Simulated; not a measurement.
## Run report: YbSi$_{7}$O$_{16}$, single-point calculation (part 1 of 2)

YbSi$_{7}$O$_{16}$ (defect cell, 24 atoms in the cell), computed with DFT PBE+U, scalar-relativistic, plane waves, PAW, Ueff = 6 eV on Yb f, spin-polarised.

The structure derives from a Materials Project entry. It belongs to a series of runs on one base structure; here: search for the state of the open shells. Figures and captions count atoms from 1; the log counts them from 0 in places.

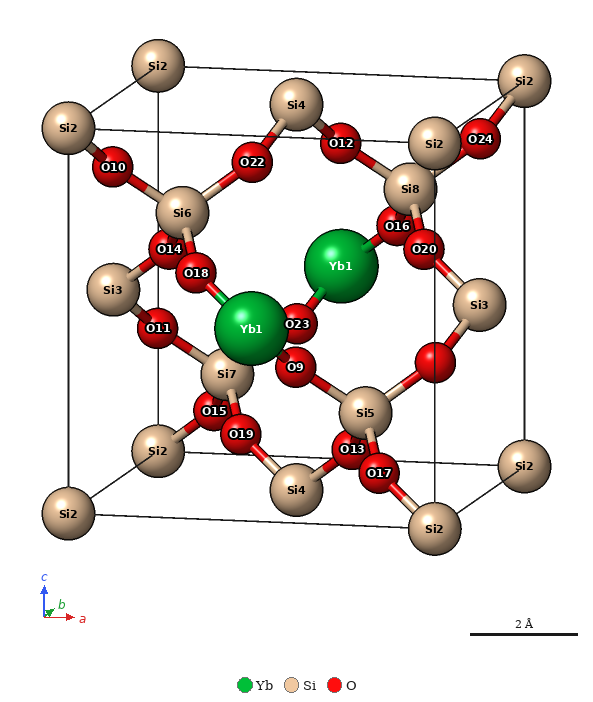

**Figure 1.** The structure as given in the input (ball-and-stick view of the cell of the calculation, seen slightly off an axis; atoms are numbered from 1 in the order of the input). An atom can appear more than once, as a periodic image. Near neighbours in the periodic cell (some may lie outside the picture): Yb has 4 O at 1.63 Å; Si has 4 O at 1.63 Å; O has 1 Si at 1.63 Å and 1 Yb at 1.63 Å; O has 2 Si at 1.63 Å.

Input
```yaml
crystal:
  lattice:
    - [-5.0262973975, 5.0262973975, 0.0]
    - [5.0262973975, 5.0262973975, 0.0]
    - [0.0, 0.0, -7.3717410235]
  atoms:
    - { symbol: Yb, position: [0.5, 0.0, 0.5], spin: 1.0 }
    - { symbol: Si, position: [1.0, 0.0, 0.0] }
    - { symbol: Si, position: [1.0, 0.5, 0.5] }
    - { symbol: Si, position: [0.5, 0.5, 0.0] }
    - { symbol: Si, position: [0.75, 0.25, 0.25] }
    - { symbol: Si, position: [0.25, 0.25, 0.75] }
    - { symbol: Si, position: [0.25, 0.75, 0.25] }
    - { symbol: Si, position: [0.75, 0.75, 0.75] }
    - { symbol: O, position: [0.5787606955, 0.1712393045, 0.375] }
    - { symbol: O, position: [0.0787606955, 0.1712393045, 0.875] }
    - { symbol: O, position: [0.0787606955, 0.6712393045, 0.375] }
    - { symbol: O, position: [0.5787606955, 0.6712393045, 0.875] }
    - { symbol: O, position: [0.6712393045, 0.4212393045, 0.125] }
    - { symbol: O, position: [0.1712393045, 0.4212393045, 0.625] }
    - { symbol: O, position: [0.1712393045, 0.9212393045, 0.125] }
    - { symbol: O, position: [0.6712393045, 0.9212393045, 0.625] }
    - { symbol: O, position: [0.8287606955, 0.0787606955, 0.125] }
    - { symbol: O, position: [0.3287606955, 0.0787606955, 0.625] }
    - { symbol: O, position: [0.3287606955, 0.5787606955, 0.125] }
    - { symbol: O, position: [0.8287606955, 0.5787606955, 0.625] }
    - { symbol: O, position: [0.9212393045, 0.3287606955, 0.375] }
    - { symbol: O, position: [0.4212393045, 0.3287606955, 0.875] }
    - { symbol: O, position: [0.4212393045, 0.8287606955, 0.375] }
    - { symbol: O, position: [0.9212393045, 0.8287606955, 0.875] }
  host:
    lattice:
      - [-2.5131486988, 2.5131486988, 3.6858705117]
      - [2.5131486988, -2.5131486988, 3.6858705117]
      - [2.5131486988, 2.5131486988, -3.6858705117]
    atoms:
      - { symbol: Si, position: [0.0, 0.0, 0.0] }
      - { symbol: Si, position: [0.75, 0.25, 0.5] }
      - { symbol: O, position: [0.375, 0.217478609, 0.342478609] }
      - { symbol: O, position: [0.967478609, 0.625, 0.842478609] }
      - { symbol: O, position: [0.782521391, 0.125, 0.157521391] }
      - { symbol: O, position: [0.875, 0.032521391, 0.657521391] }
basis:
  ecutwfc: 420
  xc_grid: 2
kpoints:
  mp_grid: { grid: [1, 1, 1], shift: [0.0, 0.0, 0.0] }
hamiltonian:
  xc: pbe
  hubbard: { sites: [{ species: Yb, l: f, u_eff: 6.0 }] }
scf:
  occupations: { method: gaussian, width: 0.02 }
output:
  forces: true
  stress: false
  eigenvalues: true
  populations: true
  hubbard: { sites: [{ species: Yb, l: f }] }
magnetization:
  spin_polarized: true
```

Hardware: 8 threads of Arm Neoverse V2, 24 GiB of memory available, shared host.

Command:
```bash
dft run input.yaml --threads 8 --pin off --max-ram 16384MiB --backend cpu --events-out ev --progress --plain --runs-dir out
```

Log
```
Yb: projections on atomic orbitals take those of the free atom [Kr 4d10] 4f14 5s2 5p6 5d0 6s2, of charge +0.00 (hamiltonian.pseudopotentials.projection_atoms); the dataset's partial waves leave at most 1.5e-4 of an orbital's norm unspanned inside its sphere
Si: projections on atomic orbitals take those of the free atom [Ne] 3s2 3p2, of charge +0.00 (hamiltonian.pseudopotentials.projection_atoms); the dataset's partial waves leave at most 6.1e-8 of an orbital's norm unspanned inside its sphere
O: projections on atomic orbitals take those of the free atom [He] 2s2 2p4, of charge +0.00 (hamiltonian.pseudopotentials.projection_atoms); the dataset's partial waves leave at most 1.9e-8 of an orbital's norm unspanned inside its sphere
Engine: dft, aarch64-unknown-linux-gnu
Pseudopotentials: kind: paw
Pseudopotential: Yb, paw, valence charge 24, recommended cutoff 420 eV (normal), Yb.paw
Pseudopotential: Si, paw, valence charge 4, recommended cutoff 420 eV (normal), Si.paw
Pseudopotential: O, paw, valence charge 6, recommended cutoff 420 eV (normal), O.paw
Functional definition: PBE
  parameter kappa = 0.804
  parameter beta = 0.06672455060314922
  exchange = pbe_x(kappa = kappa, mu = beta*pi^2/3)
  correlation = pbe_c(beta = beta)
Crystal: 24 atoms, lattice volume = 372.474 Å³
Basis set: ecut = 420 eV, 7285 PW (Γ), exchange–correlation on 96×96×100 points (8 copies of the dense FFT grid, shifted against one another)
Bands: 99, of which v1, the nominal top of the filled ones, is band 74 counted from 1 (73 counted from 0)
Symmetry: 4 space group operations
Space group: P-4 (ITA 81), of the structure as read, at distance tolerance 7.2e-5 Å
Magnetic group: BNS 81.33 (UNI 693), of the structure as read, at distance tolerance 7.2e-5 Å
k-points: 1
Non-local potential: Yb, projectors of the file, l = 0: 3, l = 1: 2, l = 2: 2, l = 3: 3
Non-local potential: Si, projectors of the file, l = 0: 2, l = 1: 2, l = 2: 2
Non-local potential: O, projectors of the file, l = 0: 2, l = 1: 2, l = 2: 1
PAW form: soft (Blöchl's): semilocal exchange-correlation on the pseudo side does not see the compensation charge
PAW one-centre angular grid: Yb, 590 points (default); XC on 64 Gauss nodes
PAW one-centre angular grid: Si, 110 points (default); XC on 64 Gauss nodes
PAW one-centre angular grid: O, 110 points (default); XC on 64 Gauss nodes
Initial density: superposition of atomic densities (chi_scale 0.1, normalization cell, long waves kept (reshape's long-wave potential 0.15 eV rms))
Starting moments: Σ|m| = 1 μB on 1 of 24 sites
Initial wavefunctions: pseudopotential atomic-orbital guess
Functional: x = pbe(κ = 0.804, μ = 0.2195149727645171), c = pbe(β = 0.06672455060314922)
SCF iter   1: F=—  HF=-27351.354391 eV  |F-HF|=—  |Δ(HF+E_count)|=         —  Δρ=8.79e-2 (↑6.73e-2 ↓8.79e-2)  dr2=6.66e1  dr2_m=2.63e0  M=2.000 μB ∫|m|=2.001 μB  β_m=1.00  ethr=3.10e-3  ⟨swp⟩=6.0  Hψ=876  notcnv=0  defer=6
preconditioner: auto → none  [metal: Δε(μ)=0.000 eV  Ē_g=16.678 eV  σ=0.020 eV  W_gap=0.00  n_scr=80 (ndim 8)  ℏωp=22.8 eV  f_vac=0.167  D(μ)=56.42/eV (n_scr^D=920)  sad-step TF]
SCF iter   2: F=—  HF=-27339.767800 eV  |F-HF|=—  |Δ(HF+E_count)|=    1.16e1  Δρ=7.52e-2 (↑3.66e-2 ↓7.52e-2)  dr2=3.46e1  dr2_m=5.85e0  M=2.000 μB ∫|m|=2.031 μB  β_m=0.30  ethr=3.10e-3  ⟨swp⟩=3.5  Hψ=506  notcnv=0  defer=33
preconditioner: auto → Resta (q_TF=auto, 2.339 Å⁻¹)  ε∞=2.8  [insulator: Δε(μ)=0.107 eV  Ē_g=17.195 eV  σ=0.020 eV  W_gap=1.00  n_scr=80 (ndim 8)  ℏωp=23.2 eV  f_vac=0.167  D(μ)=0.09/eV (n_scr^D=0)  ε∞_Penn≈2.8]
spin=Collinear: Resta preconditioning applied to the charge; magnetization (m = ρ↑ − ρ↓) channel mixes plain (no charge-response kernel on spin).
SCF iter   3: F=—  HF=-27338.875998 eV  |F-HF|=—  |Δ(HF+E_count)|=   8.92e-1  Δρ=6.02e-2 (↑3.25e-2 ↓6.02e-2)  dr2=2.51e1  dr2_m=8.32e-1  M=2.000 μB ∫|m|=2.073 μB  β_m=1.00  ethr=3.10e-3  ⟨swp⟩=4.0  Hψ=439  notcnv=0  defer=32
SCF iter   4: F=—  HF=-27333.845102 eV  |F-HF|=—  |Δ(HF+E_count)|=    5.03e0  Δρ=2.51e-2 (↑2.51e-2 ↓1.85e-2)  dr2=5.22e0  dr2_m=7.47e-2  M=2.000 μB ∫|m|=2.035 μB  β_m=0.30  ethr=3.10e-3  ⟨swp⟩=4.5  Hψ=417  notcnv=0  defer=32
SCF iter   5: F=—  HF=-27333.960589 eV  |F-HF|=—  |Δ(HF+E_count)|=   1.15e-1  Δρ=3.79e-2 (↑1.05e-2 ↓3.79e-2)  dr2=2.91e0  dr2_m=1.89e0  M=2.000 μB ∫|m|=2.020 μB  β_m=0.30  ethr=3.10e-3  ⟨swp⟩=3.0  Hψ=408  notcnv=0  defer=32
SCF iter   6: F=—  HF=-27333.987612 eV  |F-HF|=—  |Δ(HF+E_count)|=   2.70e-2  Δρ=9.22e-3 (↑8.99e-3 ↓9.22e-3)  dr2=1.12e0  dr2_m=3.20e-3  M=2.000 μB ∫|m|=2.035 μB  β_m=1.00  ethr=1.97e-3  ⟨swp⟩=4.0  Hψ=366  notcnv=0  defer=33
SCF iter   7: F=—  HF=-27333.981138 eV  |F-HF|=—  |Δ(HF+E_count)|=   6.47e-3  Δρ=6.13e-3 (↑6.13e-3 ↓5.38e-3)  dr2=4.21e-2  dr2_m=1.02e-1  M=2.000 μB ∫|m|=2.029 μB  β_m=0.30  ethr=7.56e-4  ⟨swp⟩=2.5  Hψ=361  notcnv=0  defer=32
SCF iter   8: F=—  HF=-27334.105051 eV  |F-HF|=—  |Δ(HF+E_count)|=   1.24e-1  Δρ=7.46e-3 (↑4.02e-3 ↓7.46e-3)  dr2=4.26e-2  dr2_m=1.10e-1  M=2.000 μB ∫|m|=2.029 μB  β_m=0.30  ethr=2.85e-5  ⟨swp⟩=3.0  Hψ=331  notcnv=0  defer=32
SCF iter   9: F=—  HF=-27334.171442 eV  |F-HF|=—  |Δ(HF+E_count)|=   6.64e-2  Δρ=3.23e-3 (↑3.21e-3 ↓3.23e-3)  dr2=9.97e-4  dr2_m=3.51e-2  M=2.000 μB ∫|m|=2.032 μB  β_m=1.00  ethr=2.85e-5  ⟨swp⟩=3.0  Hψ=347  notcnv=0  defer=32
SCF iter  10: F=—  HF=-27334.222766 eV  |F-HF|=—  |Δ(HF+E_count)|=   5.13e-2  Δρ=4.99e-4 (↑4.99e-4 ↓4.75e-4)  dr2=4.20e-4  dr2_m=6.45e-4  M=2.000 μB ∫|m|=2.035 μB  β_m=0.30  ethr=6.74e-7  ⟨swp⟩=2.5  Hψ=335  notcnv=0  defer=32
SCF iter  11: F=—  HF=-27334.246043 eV  |F-HF|=—  |Δ(HF+E_count)|=   2.33e-2  Δρ=4.71e-4 (↑4.71e-4 ↓2.71e-4)  dr2=1.03e-3  dr2_m=2.53e-4  M=2.000 μB ∫|m|=2.036 μB  β_m=1.00  ethr=2.84e-7  ⟨swp⟩=2.0  Hψ=363  notcnv=0  defer=32
SCF iter  12: F=—  HF=-27334.261019 eV  |F-HF|=—  |Δ(HF+E_count)|=   1.50e-2  Δρ=3.74e-4 (↑2.36e-4 ↓3.74e-4)  dr2=7.40e-5  dr2_m=2.83e-4  M=2.000 μB ∫|m|=2.037 μB  β_m=0.30  ethr=2.84e-7  ⟨swp⟩=2.0  Hψ=316  notcnv=0  defer=32
SCF iter  13: F=—  HF=-27334.271137 eV  |F-HF|=—  |Δ(HF+E_count)|=   1.01e-2  Δρ=4.85e-4 (↑1.98e-4 ↓4.85e-4)  dr2=1.72e-4  dr2_m=3.81e-4  M=2.000 μB ∫|m|=2.037 μB  β_m=0.30  ethr=5.00e-8  ⟨swp⟩=2.0  Hψ=316  notcnv=0  defer=32
Mixer restart at iter 13: flushing history
spin-set hold released at iteration 13 (site moments contracting): the magnetisation degrees of freedom join the quasi-Newton model from the next iteration; the mixer history was flushed
SCF iter  14: F=—  HF=-27334.277828 eV  |F-HF|=—  |Δ(HF+E_count)|=   6.69e-3  Δρ=4.30e-4 (↑1.82e-4 ↓4.30e-4)  dr2=1.18e-4  dr2_m=2.98e-4  M=2.000 μB ∫|m|=2.038 μB  β_m=0.52  ethr=5.00e-8  ⟨swp⟩=2.0  Hψ=316  notcnv=0  defer=32
SCF iter  15: F=—  HF=-27334.290721 eV  |F-HF|=—  |Δ(HF+E_count)|=   1.29e-2  Δρ=1.37e-3 (↑7.46e-5 ↓1.37e-3)  dr2=6.50e-3  dr2_m=1.49e-3  M=2.000 μB ∫|m|=2.039 μB  β_m=0.60  ethr=5.00e-8  ⟨swp⟩=2.5  Hψ=350  notcnv=0  defer=32
SCF iter  16: F=—  HF=-27334.290366 eV  |F-HF|=—  |Δ(HF+E_count)|=   3.55e-4  Δρ=2.22e-4 (↑5.51e-5 ↓2.22e-4)  dr2=6.91e-5  dr2_m=5.75e-5  M=2.000 μB ∫|m|=2.040 μB  β_m=0.80  ethr=5.00e-8  ⟨swp⟩=3.0  Hψ=477  notcnv=0  defer=32
SCF iter  17: F=—  HF=-27334.290689 eV  |F-HF|=—  |Δ(HF+E_count)|=   3.23e-4  Δρ=8.21e-5 (↑4.80e-5 ↓8.21e-5)  dr2=3.83e-5  dr2_m=4.86e-6  M=2.000 μB ∫|m|=2.040 μB  β_m=0.90  ethr=4.67e-8  ⟨swp⟩=2.0  Hψ=347  notcnv=0  defer=32
SCF iter  18: F=—  HF=-27334.290970 eV  |F-HF|=—  |Δ(HF+E_count)|=   2.81e-4  Δρ=2.22e-4 (↑6.67e-5 ↓2.22e-4)  dr2=2.30e-4  dr2_m=3.34e-5  M=2.000 μB ∫|m|=2.040 μB  β_m=0.95  ethr=2.59e-8  ⟨swp⟩=3.0  Hψ=339  notcnv=0  defer=32  recentre
SCF iter  19: F=—  HF=-27334.291245 eV  |F-HF|=—  |Δ(HF+E_count)|=   2.75e-4  Δρ=3.34e-4 (↑1.05e-4 ↓3.34e-4)  dr2=5.06e-4  dr2_m=6.58e-5  M=2.000 μB ∫|m|=2.040 μB  β_m=0.12  ethr=2.59e-8  ⟨swp⟩=3.0  Hψ=367  notcnv=0  defer=32
SCF iter  20: F=—  HF=-27334.291431 eV  |F-HF|=—  |Δ(HF+E_count)|=   1.86e-4  Δρ=5.90e-5 (↑3.38e-5 ↓5.90e-5)  dr2=1.95e-5  dr2_m=1.50e-6  M=2.000 μB ∫|m|=2.040 μB  β_m=0.08  ethr=2.59e-8  ⟨swp⟩=2.5  Hψ=351  notcnv=0  defer=32
SCF iter  21: F=—  HF=-27334.291756 eV  |F-HF|=—  |Δ(HF+E_count)|=   3.25e-4  Δρ=4.44e-5 (↑2.71e-5 ↓4.44e-5)  dr2=3.47e-6  dr2_m=1.97e-6  M=2.000 μB ∫|m|=2.040 μB  β_m=0.29  ethr=1.32e-8  ⟨swp⟩=2.5  Hψ=351  notcnv=0  defer=32
SCF iter  22: F=—  HF=-27334.292843 eV  |F-HF|=—  |Δ(HF+E_count)|=   1.09e-3  Δρ=5.28e-5 (↑1.46e-5 ↓5.28e-5)  dr2=6.90e-6  dr2_m=2.36e-6  M=2.000 μB ∫|m|=2.041 μB  β_m=0.69  ethr=2.34e-9  ⟨swp⟩=3.0  Hψ=496  notcnv=0  defer=32
SCF iter  23: F=—  HF=-27334.293160 eV  |F-HF|=—  |Δ(HF+E_count)|=   3.17e-4  Δρ=6.03e-5 (↑1.05e-5 ↓6.03e-5)  dr2=1.19e-5  dr2_m=2.77e-6  M=2.000 μB ∫|m|=2.041 μB  β_m=0.84  ethr=2.34e-9  ⟨swp⟩=3.5  Hψ=427  notcnv=0  defer=32
SCF iter  24: F=—  HF=-27334.293521 eV  |F-HF|=—  |Δ(HF+E_count)|=   3.60e-4  Δρ=1.99e-5 (↑1.61e-5 ↓1.99e-5)  dr2=3.07e-6  dr2_m=1.12e-7  M=2.000 μB ∫|m|=2.042 μB  β_m=0.74  ethr=2.34e-9  ⟨swp⟩=3.5  Hψ=480  notcnv=0  defer=32
SCF iter  25: F=—  HF=-27334.293590 eV  |F-HF|=—  |Δ(HF+E_count)|=   6.91e-5  Δρ=2.36e-5 (↑1.38e-5 ↓2.36e-5)  dr2=2.80e-6  dr2_m=3.20e-7  M=2.000 μB ∫|m|=2.042 μB  β_m=0.60  ethr=2.08e-9  ⟨swp⟩=3.5  Hψ=438  notcnv=0  defer=32  recentre
SCF iter  26: F=—  HF=-27334.293587 eV  |F-HF|=—  |Δ(HF+E_count)|=   2.66e-6  Δρ=8.22e-6 (↑5.86e-6 ↓8.22e-6)  dr2=4.30e-7  dr2_m=3.21e-8  M=2.000 μB ∫|m|=2.042 μB  β_m=0.70  ethr=1.89e-9  ⟨swp⟩=3.0  Hψ=356  notcnv=0  defer=32
SCF iter  27: F=—  HF=-27334.293608 eV  |F-HF|=—  |Δ(HF+E_count)|=   2.08e-5  Δρ=4.14e-6 (↑1.89e-6 ↓4.14e-6)  dr2=7.43e-8  dr2_m=1.23e-8  M=2.000 μB ∫|m|=2.042 μB  β_m=0.85  ethr=6.76e-11  ⟨swp⟩=14.0  Hψ=1481  notcnv=0
SCF iter  28: F=—  HF=-27334.293610 eV  |F-HF|=—  |Δ(HF+E_count)|=   2.20e-6  Δρ=3.19e-6 (↑1.45e-6 ↓3.19e-6)  dr2=6.25e-8  dr2_m=5.06e-9  M=2.000 μB ∫|m|=2.043 μB  β_m=0.71  ethr=5.02e-11  ⟨swp⟩=6.5  Hψ=852  notcnv=0
SCF iter  29: F=-27334.293610 eV  HF=-27334.293610 eV  |F-HF|=9.50e-9  |Δ(HF+E_count)|=   7.72e-8  Δρ=1.81e-6 (↑5.21e-7 ↓1.81e-6)  dr2=1.56e-8  dr2_m=1.96e-9  M=2.000 μB ∫|m|=2.043 μB  ethr=4.22e-11  ⟨swp⟩=5.0  Hψ=655  notcnv=0
SCF 1 converged in 29 iterations: F = -27334.293610 eV  dr2 = 1.56e-8
  greatest PAW one-centre occupation: 0.999 electrons in one spin orbital (limit 2), on the Yb atom at site 0 (counted from 0), in its partial waves of l = 0
Symmetry: 2 space group operations
Initial density: read from a saved state, or passed on in memory by an earlier SCF of this step, an earlier step, the calling program or the single point that the run made first
Starting moments: Σ|m| = 1 μB on 1 of 24 sites; this step starts from the density that it was given
SCF iter   1: F=—  HF=-27335.143487 eV  |F-HF|=—  |Δ(HF+E_count)|=         —  Δρ=3.38e-2 (↑1.53e-6 ↓3.38e-2)  dr2=3.90e0  dr2_m=9.75e-1  M=2.000 μB ∫|m|=2.086 μB  ethr=6.76e-7  ⟨swp⟩=1.0  Hψ=1594  notcnv=0
preconditioner: auto → Resta (q_TF=auto, 2.339 Å⁻¹)  ε∞=3.0  [insulator: Δε(μ)=3.594 eV  Ē_g=16.419 eV  σ=0.020 eV  W_gap=1.00  n_scr=80 (ndim 8)  ℏωp=23.2 eV  f_vac=0.285  D(μ)=0.00/eV (n_scr^D=0)  ε∞_Penn≈3.0]
spin=Collinear: Resta preconditioning applied to the charge; magnetization (m = ρ↑ − ρ↓) channel mixes plain (no charge-response kernel on spin).
SCF iter   2: F=—  HF=-27335.278401 eV  |F-HF|=—  |Δ(HF+E_count)|=         —  Δρ=4.06e-2 (↑6.05e-3 ↓4.06e-2)  dr2=6.87e0  dr2_m=1.06e0  M=2.000 μB ∫|m|=2.035 μB  ethr=6.76e-7  ⟨swp⟩=1.5  Hψ=1177  notcnv=0
SCF iter   3: F=—  HF=-27334.550888 eV  |F-HF|=—  |Δ(HF+E_count)|=   7.28e-1  Δρ=1.01e-3 (↑8.58e-4 ↓1.01e-3)  dr2=1.07e-2  dr2_m=3.01e-4  M=2.000 μB ∫|m|=2.033 μB  ethr=6.76e-7  ⟨swp⟩=1.5  Hψ=714  notcnv=0
SCF iter   4: F=—  HF=-27334.560340 eV  |F-HF|=—  |Δ(HF+E_count)|=   9.45e-3  Δρ=1.05e-4 (↑1.05e-4 ↓7.10e-5)  dr2=4.81e-5  dr2_m=3.75e-6  M=2.000 μB ∫|m|=2.030 μB  ethr=6.76e-7  ⟨swp⟩=1.0  Hψ=599  notcnv=0
SCF iter   5: F=—  HF=-27334.560332 eV  |F-HF|=—  |Δ(HF+E_count)|=   8.46e-6  Δρ=1.41e-5 (↑1.27e-5 ↓1.41e-5)  dr2=1.75e-6  dr2_m=4.06e-8  M=2.000 μB ∫|m|=2.030 μB  ethr=3.25e-8  ⟨swp⟩=1.0  Hψ=533  notcnv=0
SCF iter   6: F=—  HF=-27334.560331 eV  |F-HF|=—  |Δ(HF+E_count)|=   4.17e-7  Δρ=3.19e-6 (↑3.09e-6 ↓3.19e-6)  dr2=1.01e-7  dr2_m=1.22e-9  M=2.000 μB ∫|m|=2.030 μB  ethr=1.18e-9  ⟨swp⟩=1.0  Hψ=520  notcnv=0
SCF iter   7: F=-27334.560331 eV  HF=-27334.560331 eV  |F-HF|=3.94e-9  |Δ(HF+E_count)|=   2.32e-8  Δρ=6.34e-7 (↑4.10e-7 ↓6.34e-7)  dr2=2.67e-9  dr2_m=1.43e-10  M=2.000 μB ∫|m|=2.030 μB  ethr=6.76e-11  ⟨swp⟩=1.5  Hψ=472  notcnv=0
SCF iter   8: F=-27334.560331 eV  HF=-27334.560331 eV  |F-HF|=4.06e-9  |Δ(HF+E_count)|=  2.91e-11  Δρ=6.45e-7 (↑4.11e-7 ↓6.45e-7)  dr2=2.76e-9  dr2_m=1.49e-10  M=2.000 μB ∫|m|=2.030 μB  ethr=1.81e-12  ⟨swp⟩=1.5  Hψ=616  notcnv=0
SCF 2 converged in 8 iterations: F = -27334.560331 eV  dr2 = 2.76e-9
```

Timing: the PBE+U single point behind this (24 atoms in its input) took 20 s of wall time on 8 threads of Arm Neoverse V2. The machine was shared, and the program was a development build.
